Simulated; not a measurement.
# Energy of YTl along a shift of atoms along one path

System: YTl (Amm2, 2 atoms in the cell).
Method: DFT r2SCAN, scalar-relativistic, plane waves, PAW, no spin polarisation.

The 7 runs differ only in the geometry, by a shift of atoms along one path in a fixed cell. The shift s is measured from run 4: Y1 moves along the Cartesian direction (0.71, −0.71, 0.00). The structure derives from an entry of the Crystallography Open Database.

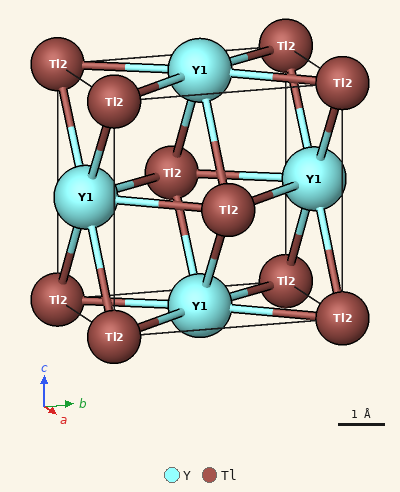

Figure 1. The structure of run 4 (ball-and-stick view of the cell 2 times as large as that of the calculation, set on its symmetry axes, seen slightly off an axis; atoms are numbered from 1 in the order of the input). An atom can appear more than once, as a periodic image.

**Input of run 4**
```yaml
crystal:
  lattice:
    - [3.751, 0.0, 0.0]
    - [0.0, 3.751, 0.0]
    - [0.0, 0.0, 3.751]
  atoms:
    - { symbol: "Y", position: [0.5141383654, 0.4858616346, 0.5] }
    - { symbol: Tl, position: [0.0, 0.0, 0.0] }
basis:
  ecutwfc: 500
kpoints:
  mp_grid: { grid: [12, 12, 12] }
hamiltonian:
  xc: r2scan
scf:
  occupations: { method: gaussian, width: 0.15 }
output:
  forces: true
  stress: true
  eigenvalues: true
```

Command:
```bash
dft run input.yaml --threads 1 --pin off --max-ram 2560MiB --backend cpu --events-out ev --progress --plain --runs-dir out
```

Run 2 differs from it as follows:
```diff
-    - { symbol: "Y", position: [0.5141383654, 0.4858616346, 0.5] }
+    - { symbol: "Y", position: [0.4717232692, 0.5282767308, 0.5] }
```

**Results, with one run withheld**

```tsv
run	shift s of Y1 (Å)	free energy per atom, from the lowest run given (meV)	pressure (GPa)	force along the path (eV/Å)
1	−0.3750	59.29	2.85	0.869
2	−0.2250	?	?	?
3	−0.0375	0.00	1.59	−0.092
4	0.0000	2.60	1.64	−0.186
5	0.0375	6.99	1.74	−0.283
6	0.1500	31.72	2.27	−0.608
7	0.1875	44.28	2.53	−0.733
```

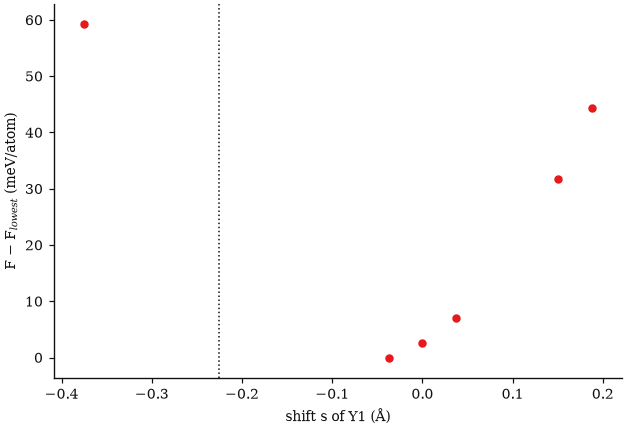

Figure 2. Free energy per atom of the runs given; the dotted line marks run 2.

Estimate the energy of run 2 from the others.

A cubic polynomial in the coordinate, fitted to the 6 runs given, misses them by at most 0.13 meV per atom. With x = s + 0.0063, it reads F = 1.9935 + 82.458 x + 679.97 x² + 94.512 x³ (meV per atom). At run 2 it gives 15.49 meV per atom, and the run itself gives 13.23. The slope of the fit gives a force −dF/ds of 0.403 eV/Å along the path (summed over the atoms that move), and the printed forces give 0.384 eV/Å. The fit has its minimum at s = −0.0677 Å. The fit misses that run by 2.26 meV per atom.

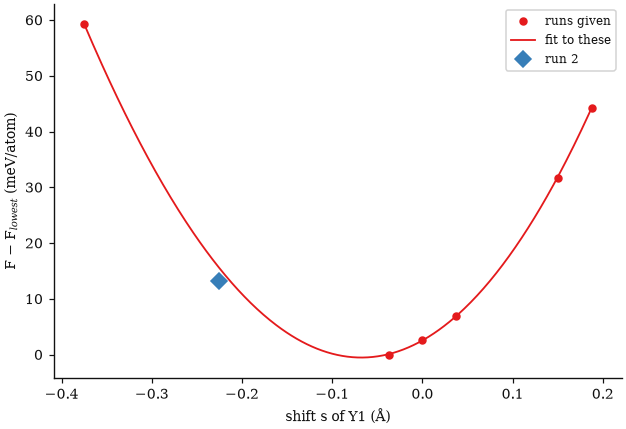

Figure 3. The fit and the withheld run.

**Output, shortened to warnings, some set-up lines, iterations and results (run 2)**
```
Basis set: ecut = 500 eV, 1357 PW (Γ), exchange–correlation on 120×120×120 points (64 copies of the dense FFT grid, shifted against one another)
Symmetry: 4 space group operations
k-points: 301 of 1728 (time reversal used)
Initial density: superposition of atomic densities (neutral atoms: chi_scale 0, normalization atom), corrected by the library's trained network
[...]
SCF iter   1: F=—  HF=-15319.197005 eV  |F-HF|=—  |Δ(HF+E_count)|=         —  Δρ=7.54e-3  dr2=3.32e-2  dr2_τ=1.81e-2  ethr=1.77e-3  ⟨swp⟩=5.0  Hψ=22065  notcnv=0
SCF iter   2: F=—  HF=-15319.229008 eV  |F-HF|=—  |Δ(HF+E_count)|=   3.20e-2  Δρ=3.81e-3  dr2=1.15e-2  dr2_τ=4.22e-4  ethr=1.38e-4  ⟨swp⟩=2.5  Hψ=10838  notcnv=0
SCF iter   3: F=—  HF=-15319.227352 eV  |F-HF|=—  |Δ(HF+E_count)|=   1.66e-3  Δρ=8.49e-4  dr2=7.13e-4  dr2_τ=5.45e-5  ethr=4.77e-5  ⟨swp⟩=2.0  Hψ=7159  notcnv=0
SCF iter   4: F=—  HF=-15319.227442 eV  |F-HF|=—  |Δ(HF+E_count)|=   8.97e-5  Δρ=2.75e-4  dr2=7.01e-5  dr2_τ=4.81e-7  ethr=2.97e-6  ⟨swp⟩=2.6  Hψ=7327  notcnv=0
SCF iter   5: F=—  HF=-15319.227453 eV  |F-HF|=—  |Δ(HF+E_count)|=   1.12e-5  Δρ=3.47e-5  dr2=3.62e-7  dr2_τ=1.61e-7  ethr=2.92e-7  ⟨swp⟩=2.8  Hψ=7581  notcnv=0
SCF iter   6: F=—  HF=-15319.227454 eV  |F-HF|=—  |Δ(HF+E_count)|=   8.67e-7  Δρ=1.58e-5  dr2=2.08e-7  dr2_τ=6.72e-9  ethr=4.17e-10  ⟨swp⟩=5.8  Hψ=21983  notcnv=0
SCF iter   7: F=-15319.227454 eV  HF=-15319.227454 eV  |F-HF|=4.13e-9  |Δ(HF+E_count)|=   1.26e-7  Δρ=4.34e-6  dr2=1.31e-8  dr2_τ=4.60e-10  ethr=4.17e-10  ⟨swp⟩=3.0  Hψ=19094 …
SCF 1 converged in 7 iterations: F = -15319.227454 eV  dr2 = 1.31e-8
SCF converged after 7 iterations
Free energy (F): -15319.227454 eV
Harris-Foulkes:  -15319.227454 eV  (|F-HF|=4.13e-9)
Internal energy: -15319.213460 eV  (E = F + TS)
E sigma→0 (E₀):  -15319.220457 eV
Entropy (-TS):   -0.013993 eV (-6.997 meV/atom)
Fermi energy:    12.184185 eV
--- Per-component energies (eV) ---
  E_band       = -84.627137
  E_kinetic    = 642.365142
  E_local      = -1371.472098  (includes V_loc(G=0)·N_el)
  E_nonlocal   = 365.799895
  E_hartree    = 483.391706
  E_xc         = -386.880763
  E_vxc        = -379.961805  (∫ρ·V_xc dr)
  E_paw        = -13035.565908  (= ΣΔE_a)
  E_vpaw       = -332.618787  (= ΣTr[D̂ρ^β])
  E_aug_tail   = 0.000020  (compensation charges beyond the density's cutoff)
  E_vtau       = 24.476451  (kinetic-family band-sum trace: ∫τ·v_τ [+ j·A + Jᵃ·Aᵃ] dr)
  E_ewald      = -2017.737261
  E_core_change = 0.885808  (= ΣΔE_core)
  E_smearing   = -0.013993  (= −TS)
  E_closure    = -0.000000  (closes the sum)
  Σ components = -15319.227454   (vs F -15319.227454, Δ=0.00e0)
--- Forces (eV/Å), atoms counted from 1 ---
  atom   1  Y      0.27146076    -0.27146076     0.00000000
  atom   2  Tl    -0.27148252     0.27148252     0.00000000
  max |Σ_I F_I| component: 2.18e-5 eV/Å
--- Stress (GPa, compression-positive) ---
        1.824616      -0.337093       0.000000
       -0.337093       1.824616       0.000000
        0.000000       0.000000       1.962800
  P = ⅓ Tr σ = 1.8707 GPa (18.707 kbar)
```

Notes: Spin–orbit coupling is left out, which matters for Tl.

Time and hardware: 7 timed runs behind this (r2SCAN single point; inputs of 2 atoms) took 66 to 69 s of wall time each (median 68 s), on one thread of Arm Neoverse V1. The hosts were shared, so the times are rough. The program was a development build.
